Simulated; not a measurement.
# Atomic motion in the optical modes of AlN

AlN (space group P6₃mc, No. 186). Drawn is one of the zone-centre modes. The arrows give direction and relative size of each atom's displacement. Modes computed with PBE by linear response (a plane-wave cutoff of 420 eV and 9 × 9 × 4 k-points), at the computed lattice constants.

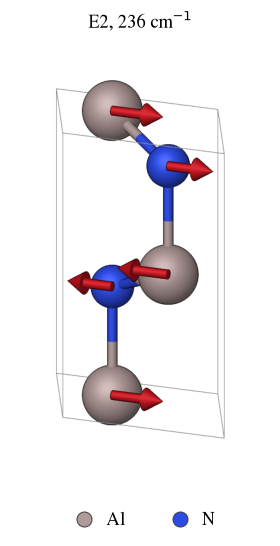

The E2 mode at 236 cm⁻¹ is twofold, so the motion can also point elsewhere; in it Al has 71 % of the kinetic energy. It absorbs no infrared light.

Measured cost: 21 s on 4 threads of Intel Xeon Platinum 8259CL at 2.50GHz (Skylake/Cascade Lake), shared host (DFPT phonons, PBE, AlN, 4 atoms, k-mesh 9×9×4, cutoff 420 eV).
